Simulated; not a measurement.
# C7H14N2: one molecule under many settings

Aim: run C7H14N2 under a spread of inputs, and see what each costs and gives.

The runs use an electronic-structure code, Gaussian basis; the settings change from run to run.

## Step 1: The relaxed structure

The structure was relaxed beforehand with PBE0-D4 in a triple-zeta def2 set.

SMILES `C/N=C(C)/C=C(/C)NC`, 23 atoms, charge 0, spin multiplicity 1.

Atoms are counted from 1 here; the program's logs count them from 0.

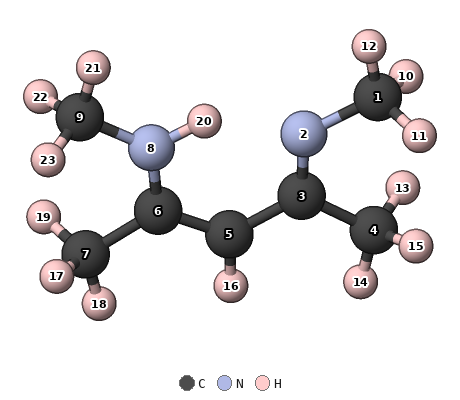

The structure; carbon dark grey, nitrogen light blue, hydrogen pink; atoms are numbered from 1 in the order of the file.

## Step 2: SVWN5/aug-cc-pVTZ

Options: multiplicity 3.

in.yaml reads:

```yaml
crystal:
  periodic: [false, false, false]
  atoms:
    - {symbol: C, position_ang: [2.224547, -0.968126, -1.742903]}
    - {symbol: N, position_ang: [1.202165, -0.480559, -0.856309]}
    - {symbol: C, position_ang: [-0.041172, -0.695187, -1.149947]}
    - {symbol: C, position_ang: [-0.450037, -1.442420, -2.390957]}
    - {symbol: C, position_ang: [-1.094105, -0.225277, -0.298998]}
    - {symbol: C, position_ang: [-0.899345, 0.476088, 0.865586]}
    - {symbol: C, position_ang: [-2.058983, 0.931937, 1.688716]}
    - {symbol: N, position_ang: [0.333789, 0.770183, 1.298794]}
    - {symbol: C, position_ang: [0.643928, 1.521313, 2.479420]}
    - {symbol: H, position_ang: [2.152644, -0.537055, -2.751208]}
    - {symbol: H, position_ang: [2.199254, -2.060450, -1.860144]}
    - {symbol: H, position_ang: [3.205483, -0.704683, -1.343847]}
    - {symbol: H, position_ang: [-0.076936, -0.937807, -3.286924]}
    - {symbol: H, position_ang: [-1.533001, -1.527149, -2.468611]}
    - {symbol: H, position_ang: [-0.022528, -2.449261, -2.395067]}
    - {symbol: H, position_ang: [-2.113412, -0.434589, -0.592280]}
    - {symbol: H, position_ang: [-2.021254, 0.502542, 2.694243]}
    - {symbol: H, position_ang: [-2.996587, 0.635442, 1.222561]}
    - {symbol: H, position_ang: [-2.057485, 2.019843, 1.803927]}
    - {symbol: H, position_ang: [1.067625, 0.422538, 0.661902]}
    - {symbol: H, position_ang: [1.727130, 1.553821, 2.593881]}
    - {symbol: H, position_ang: [0.284107, 2.555808, 2.428467]}
    - {symbol: H, position_ang: [0.228973, 1.066048, 3.385097]}
basis:
  gaussian: {orbitals: aug-cc-pVTZ}
magnetization: {spin_polarized: true, initial_magnetization: 2}
hamiltonian: {xc: {name: SVWN5}}
```

Command:

```console
> dft run in.yaml --threads 4 --pin off --events-out ev --progress --plain --max-ram 46080MiB --backend cuda --devices 0, --max-vram 37GiB
```

What it wrote:

```text
Functional definition: SVWN5
  name "SVWN5"
  cite "Dirac, Proc. Camb. Phil. Soc. 26, 376 (1930) doi:10.1017/S0305004100016108"
  cite "Slater, Phys. Rev. 81, 385 (1951) doi:10.1103/PhysRev.81.385"
  cite "Vosko, Wilk & Nusair, Can. J. Phys. 58, 1200 (1980) doi:10.1139/p80-159"
  exchange = slater_x
  correlation = vwn5_c
2685 factors; their error is unknown
mean field evaluation 1: about -10340.5060 eV, gradient 8.5e1 eV
mean field evaluation 2: about -10165.3302 eV, gradient 1.7e2 eV
mean field evaluation 4: about -10372.4386 eV, gradient 1.9e1 eV
mean field evaluation 8: about -10374.3125 eV, gradient 1.5e0 eV
mean field evaluation 16: about -10374.2410 eV, gradient 1.8e-3 eV
mean field evaluation 32: about -10369.2693 eV, gradient 2.1e1 eV
mean field -10374.24096320 eV, -381.2463234847 hartree, gradient 8.8e-5 eV, S^2 2.002859; 4 other end points of the search recorded, 0 dependent functions left out
reference -10374.24108089 eV, -381.2463278096 hartree; 36, 34 occupied and 700, 702 virtual orbitals, 2685 factors
Total energy: -10374.24108089 eV, -381.2463278096 hartree
```

It took 7 s on 1 × H100 (card shared with other runs) with 4 threads of AMD EPYC 7R13, shared host; peak host memory 1.8 GiB.

⟨S²⟩ 2.003.

## Step 3: B97/6-31++G**

Options: unrestricted orbitals, atoms shaken by 0.15 Å.

in.yaml reads:

```yaml
crystal:
  periodic: [false, false, false]
  atoms:
    - {symbol: C, position_ang: [2.293622, -1.036137, -1.860046]}
    - {symbol: N, position_ang: [0.824639, -0.697761, -0.690907]}
    - {symbol: C, position_ang: [-0.132036, -0.501536, -1.032031]}
    - {symbol: C, position_ang: [-0.210600, -1.309131, -2.564186]}
    - {symbol: C, position_ang: [-0.925937, -0.383318, -0.335549]}
    - {symbol: C, position_ang: [-1.044124, 0.461675, 0.787944]}
    - {symbol: C, position_ang: [-2.065369, 0.775308, 1.817217]}
    - {symbol: N, position_ang: [0.681670, 0.863025, 1.283963]}
    - {symbol: C, position_ang: [0.780130, 1.376275, 2.569613]}
    - {symbol: H, position_ang: [2.084759, -0.678721, -2.772099]}
    - {symbol: H, position_ang: [2.003024, -1.938793, -1.905508]}
    - {symbol: H, position_ang: [3.277628, -0.704098, -1.334772]}
    - {symbol: H, position_ang: [-0.097311, -0.816423, -3.151751]}
    - {symbol: H, position_ang: [-1.614926, -1.580493, -2.645807]}
    - {symbol: H, position_ang: [-0.184473, -2.585268, -2.746732]}
    - {symbol: H, position_ang: [-2.188663, -0.469207, -0.521096]}
    - {symbol: H, position_ang: [-1.908024, 0.529813, 2.726051]}
    - {symbol: H, position_ang: [-2.927528, 0.582124, 1.284843]}
    - {symbol: H, position_ang: [-2.197322, 1.759227, 2.029815]}
    - {symbol: H, position_ang: [1.341320, 0.323314, 0.884396]}
    - {symbol: H, position_ang: [1.772534, 1.368103, 2.698585]}
    - {symbol: H, position_ang: [0.070489, 2.583841, 2.614568]}
    - {symbol: H, position_ang: [0.192380, 1.216540, 3.059227]}
basis:
  gaussian: {orbitals: "6-31++G**"}
magnetization: {spin_polarized: true, initial_magnetization: 0}
hamiltonian: {xc: {name: B97}}
```

Command:

```console
> dft run in.yaml --threads 4 --pin off --events-out ev --progress --plain --max-ram 46080MiB --backend cpu
```

What it wrote, cut to the lines that bear on the results:

```text
Functional definition: B97
  name "B97"
  cite "Becke, J. Chem. Phys. 107, 8554 (1997) doi:10.1063/1.475007"
[...]
      + integral(e_c_pw_opposite_spin*poly(b97_u_opposite, cos0, cos1, cos2))
2618 factors; their error is unknown
[...]
mean field -10435.53961691 eV, -383.4990074585 hartree, gradient 3.0e-5 eV, S^2 0.000000; 2 other end points of the search recorded, 0 dependent functions left out
reference -10435.53969117 eV, -383.4990101878 hartree; 35, 35 occupied and 220, 220 virtual orbitals, 2618 factors
Total energy: -10435.53969117 eV, -383.4990101878 hartree
```

It took 48 s on 4 threads of AMD EPYC 7R13, shared host; peak memory 2.3 GiB.

⟨S²⟩ 0.000.

## Step 4: RPA/aug-cc-pVTZ

Set apart from the defaults: a point charge of -1.00 e beside it, high accuracy.

in.yaml reads:

```yaml
crystal:
  periodic: [false, false, false]
  atoms:
    - {symbol: C, position_ang: [2.224547, -0.968126, -1.742903]}
    - {symbol: N, position_ang: [1.202165, -0.480559, -0.856309]}
    - {symbol: C, position_ang: [-0.041172, -0.695187, -1.149947]}
    - {symbol: C, position_ang: [-0.450037, -1.442420, -2.390957]}
    - {symbol: C, position_ang: [-1.094105, -0.225277, -0.298998]}
    - {symbol: C, position_ang: [-0.899345, 0.476088, 0.865586]}
    - {symbol: C, position_ang: [-2.058983, 0.931937, 1.688716]}
    - {symbol: N, position_ang: [0.333789, 0.770183, 1.298794]}
    - {symbol: C, position_ang: [0.643928, 1.521313, 2.479420]}
    - {symbol: H, position_ang: [2.152644, -0.537055, -2.751208]}
    - {symbol: H, position_ang: [2.199254, -2.060450, -1.860144]}
    - {symbol: H, position_ang: [3.205483, -0.704683, -1.343847]}
    - {symbol: H, position_ang: [-0.076936, -0.937807, -3.286924]}
    - {symbol: H, position_ang: [-1.533001, -1.527149, -2.468611]}
    - {symbol: H, position_ang: [-0.022528, -2.449261, -2.395067]}
    - {symbol: H, position_ang: [-2.113412, -0.434589, -0.592280]}
    - {symbol: H, position_ang: [-2.021254, 0.502542, 2.694243]}
    - {symbol: H, position_ang: [-2.996587, 0.635442, 1.222561]}
    - {symbol: H, position_ang: [-2.057485, 2.019843, 1.803927]}
    - {symbol: H, position_ang: [1.067625, 0.422538, 0.661902]}
    - {symbol: H, position_ang: [1.727130, 1.553821, 2.593881]}
    - {symbol: H, position_ang: [0.284107, 2.555808, 2.428467]}
    - {symbol: H, position_ang: [0.228973, 1.066048, 3.385097]}
basis:
  gaussian: {orbitals: aug-cc-pVTZ, point_charges: [{charge: -1.00, position_ang: [7.289, 0.680, 0.363]}]}
hamiltonian: {xc: {name: HF}}
correlation: {method: rpa}
accuracy: high
```

Command:

```console
> dft run in.yaml --threads 4 --pin off --events-out ev --progress --plain --max-ram 46080MiB --backend cuda --devices 0, --max-vram 37GiB
```

What it wrote:

```text
Functional definition: HF
  name "HF"
  cite "Fock, Z. Phys. 61, 126 (1930) doi:10.1007/BF01340294"
  parent pbe
  exchange = exact_x
  correlation = 0
10986 factors; integrals over basis functions are off by at most 2.0e-8 eV
mean field evaluation 1: about -10392.7783 eV, gradient 5.3e1 eV
mean field evaluation 2: about -10392.9964 eV, gradient 5.3e1 eV
mean field evaluation 4: about -10400.7847 eV, gradient 6.5e0 eV
mean field evaluation 8: about -10400.9235 eV, gradient 5.2e-1 eV
mean field evaluation 16: about -10400.9262 eV, gradient 2.2e-7 eV
mean field -10400.92616302 eV, -382.2269864901 hartree, gradient 1.5e-8 eV, S^2 0.000000; 0 other end points of the search recorded, 0 dependent functions left out
9 core orbitals not correlated: weight in the atoms' cores, before any rotation towards them, 1.000 or more for the frozen orbitals, at most 0.000 for the correlated occupied ones
reference -10400.92616302 eV, -382.2269864901 hartree; 26, 26 occupied and 701, 701 virtual orbitals, 10986 factors
Total energy: -10454.16651552 eV, -384.1835333568 hartree
```

Wall time 25 s (1 × H100 (card shared with other runs) with 4 threads of AMD EPYC 7R13, shared host); peak host memory 21 GiB.

## Step 5: r2SCANh/def2-mTZVP

Set apart from the defaults: charge +1, multiplicity 2, finite nuclei, a point charge of -1.00 e beside it, D3(BJ) with three-body dispersion, the search for lower states set to light.

in.yaml: that of step 4 with these lines changed.

```diff
@@ -27,5 +27,7 @@
 basis:
-  gaussian: {orbitals: aug-cc-pVTZ, point_charges: [{charge: -1.00, position_ang: [7.289, 0.680, 0.363]}]}
-hamiltonian: {xc: {name: HF}}
-correlation: {method: rpa}
-accuracy: high
+  gaussian: {orbitals: def2-mTZVP, nuclear_model: gaussian, point_charges: [{charge: -1.00, position_ang: [7.312, -0.568, -0.171]}]}
+total_charge: 1
+magnetization: {spin_polarized: true, initial_magnetization: 1}
+hamiltonian: {xc: {name: r2SCANh}, dispersion: d3bjatm}
+scf: {lower_state_search: light}
+output: {forces: true}
```

Command:

```console
> dft run in.yaml --threads 4 --pin off --events-out ev --progress --plain --max-ram 46080MiB --backend cpu
```

What it wrote, cut to the lines that bear on the results:

```text
Functional definition: r2SCANh
  name "r2SCANh"
  cite "Bursch, Neugebauer, Ehlert & Grimme, J. Chem. Phys. 156, 134105 (2022) doi:10.1063/5.0086040"
  cite "Furness, Kaplan, Ning, Perdew & Sun, J. Phys. Chem. Lett. 11, 8208 (2020) doi:10.1021/acs.jpclett.0c02405"
  cite "Furness, Kaplan, Ning, Perdew & Sun, J. Phys. Chem. Lett. 11, 9248 (2020) doi:10.1021/acs.jpclett.0c03077"
  parent r2scan
[...]
2044 factors; integrals over basis functions are off by at most 1.1e-3 eV
[...]
mean field -10458.13652411 eV, -384.3294284816 hartree, gradient 6.2e-5 eV, S^2 0.802353; 2 other end points of the search recorded, 0 dependent functions left out
[...]
reference -10458.13654192 eV, -384.3294291360 hartree; 35, 34 occupied and 178, 179 virtual orbitals, 2044 factors
Total energy: -10458.31764292 eV, -384.3360844749 hartree
[...]
Atom 13 at    -1.533001    -1.527149    -2.468611 Å, force     0.070817    -0.023949    -0.045174 eV/Å
Atom 14 at    -0.022528    -2.449261    -2.395067 Å, force    -0.036374     0.086577     0.003484 eV/Å
Atom 15 at    -2.113412    -0.434589    -0.592280 Å, force     0.039268     0.005310     0.003343 eV/Å
Atom 16 at    -2.021254     0.502542     2.694243 Å, force     0.017759     0.019176    -0.077589 eV/Å
Atom 17 at    -2.996587     0.635442     1.222561 Å, force     0.037904     0.046453     0.078785 eV/Å
Atom 18 at    -2.057485     2.019843     1.803927 Å, force     0.024110    -0.077326    -0.015118 eV/Å
Atom 19 at     1.067625     0.422538     0.661902 Å, force     0.442746    -0.135263    -0.192691 eV/Å
Atom 20 at     1.727130     1.553821     2.593881 Å, force    -0.105043    -0.025711    -0.061518 eV/Å
Atom 21 at     0.284107     2.555808     2.428467 Å, force    -0.065584    -0.174685    -0.140003 eV/Å
Atom 22 at     0.228973     1.066048     3.385097 Å, force    -0.062296    -0.030903    -0.202023 eV/Å
Dipole moment:     0.133228     0.157658     0.269022 e Å
```

Wall time 14 s (4 threads of AMD EPYC 7R13, shared host).

Largest force 2.964 eV/Å, ⟨S²⟩ 0.802.

## Step 6: B97/aug-pcseg-2

Options: charge -1, multiplicity 2, density fitting with cc-pVTZ-jkfit.

in.yaml: that of step 5 with these lines changed.

```diff
@@ -27,7 +27,6 @@
 basis:
-  gaussian: {orbitals: def2-mTZVP, nuclear_model: gaussian, point_charges: [{charge: -1.00, position_ang: [7.312, -0.568, -0.171]}]}
-total_charge: 1
+  gaussian: {orbitals: aug-pcseg-2, fitting: {mean_field: cc-pVTZ-jkfit}}
+total_charge: -1
 magnetization: {spin_polarized: true, initial_magnetization: 1}
-hamiltonian: {xc: {name: r2SCANh}, dispersion: d3bjatm}
-scf: {lower_state_search: light}
+hamiltonian: {xc: {name: B97}}
 output: {forces: true}
```

Command:

```console
> dft run in.yaml --threads 4 --pin off --events-out ev --progress --plain --max-ram 46080MiB --backend cuda --devices 0, --max-vram 37GiB
```

What it wrote, cut to the lines that bear on the results:

```text
Functional definition: B97
  name "B97"
  cite "Becke, J. Chem. Phys. 107, 8554 (1997) doi:10.1063/1.475007"
[...]
      + integral(e_c_pw_opposite_spin*poly(b97_u_opposite, cos0, cos1, cos2))
1131 factors; integrals over basis functions are off by at most 7.9e-1 eV
[...]
mean field -10467.65133739 eV, -384.6790914200 hartree, gradient 1.2e-5 eV, S^2 0.750024; 22 other end points of the search recorded, 3 dependent functions left out
[...]
reference -10467.65151268 eV, -384.6790978620 hartree; 36, 35 occupied and 697, 698 virtual orbitals, 1131 factors
Total energy: -10467.65151268 eV, -384.6790978620 hartree
Atom 0 at     2.224547    -0.968126    -1.742903 Å, force     0.205022    -0.067740    -0.124308 eV/Å
Atom 1 at     1.202165    -0.480559    -0.856309 Å, force     0.465042     0.123843     0.180914 eV/Å
[...]
Atom 13 at    -1.533001    -1.527149    -2.468611 Å, force    -0.016293     0.001692     0.008311 eV/Å
Atom 14 at    -0.022528    -2.449261    -2.395067 Å, force    -0.010874    -0.031285    -0.017042 eV/Å
Atom 15 at    -2.113412    -0.434589    -0.592280 Å, force     0.044091     0.048232     0.057338 eV/Å
Atom 16 at    -2.021254     0.502542     2.694243 Å, force    -0.029916    -0.010692     0.016912 eV/Å
Atom 17 at    -2.996587     0.635442     1.222561 Å, force    -0.004964     0.086294     0.176323 eV/Å
Atom 18 at    -2.057485     2.019843     1.803927 Å, force    -0.032709     0.015515    -0.003299 eV/Å
Atom 19 at     1.067625     0.422538     0.661902 Å, force     0.012472     0.057088     0.096626 eV/Å
Atom 20 at     1.727130     1.553821     2.593881 Å, force     0.037043     0.011909     0.008381 eV/Å
Atom 21 at     0.284107     2.555808     2.428467 Å, force    -0.016962     0.012100     0.019462 eV/Å
Atom 22 at     0.228973     1.066048     3.385097 Å, force    -0.013317     0.014499     0.013090 eV/Å
Dipole moment:     6.712933    -0.472392    -1.042519 e Å
```

It took 96 s on 1 × H100 (card shared with other runs) with 4 threads of AMD EPYC 7R13, shared host; peak host memory 1.8 GiB.

Largest force 0.514 eV/Å, ⟨S²⟩ 0.750.

## Step 7: SPW92/6-31G

in.yaml: that of step 6 with these lines changed.

```diff
@@ -27,6 +27,3 @@
 basis:
-  gaussian: {orbitals: aug-pcseg-2, fitting: {mean_field: cc-pVTZ-jkfit}}
-total_charge: -1
-magnetization: {spin_polarized: true, initial_magnetization: 1}
-hamiltonian: {xc: {name: B97}}
-output: {forces: true}
+  gaussian: {orbitals: 6-31G}
+hamiltonian: {xc: {name: SPW92}}
```

Command:

```console
> dft run in.yaml --threads 4 --pin off --events-out ev --progress --plain --max-ram 46080MiB --backend cpu
```

What it wrote:

```text
Functional definition: SPW92
  name "SPW92"
  cite "Dirac, Proc. Camb. Phil. Soc. 26, 376 (1930) doi:10.1017/S0305004100016108"
  cite "Slater, Phys. Rev. 81, 385 (1951) doi:10.1103/PhysRev.81.385"
  cite "Perdew & Wang, Phys. Rev. B 45, 13244 (1992) doi:10.1103/PhysRevB.45.13244"
  exchange = slater_x
  correlation = pw_c
1601 factors; integrals over basis functions are off by at most 2.0e-4 eV
mean field evaluation 1: about -10350.1131 eV, gradient 8.9e1 eV
mean field evaluation 2: about -10326.4439 eV, gradient 1.3e2 eV
mean field evaluation 4: about -10369.4510 eV, gradient 9.2e0 eV
mean field evaluation 8: about -10369.6679 eV, gradient 1.1e-1 eV
mean field evaluation 16: about -10369.6335 eV, gradient 2.1e-4 eV
mean field -10369.63346446 eV, -381.0770010289 hartree, gradient 6.2e-5 eV, S^2 0.000000; 0 other end points of the search recorded, 0 dependent functions left out
reference -10369.63349450 eV, -381.0770021330 hartree; 35, 35 occupied and 74, 74 virtual orbitals, 1601 factors
Total energy: -10369.63349450 eV, -381.0770021330 hartree
```

It took 0.96 s on 4 threads of AMD EPYC 7R13, shared host.

(Continued in part 2 of 2.)
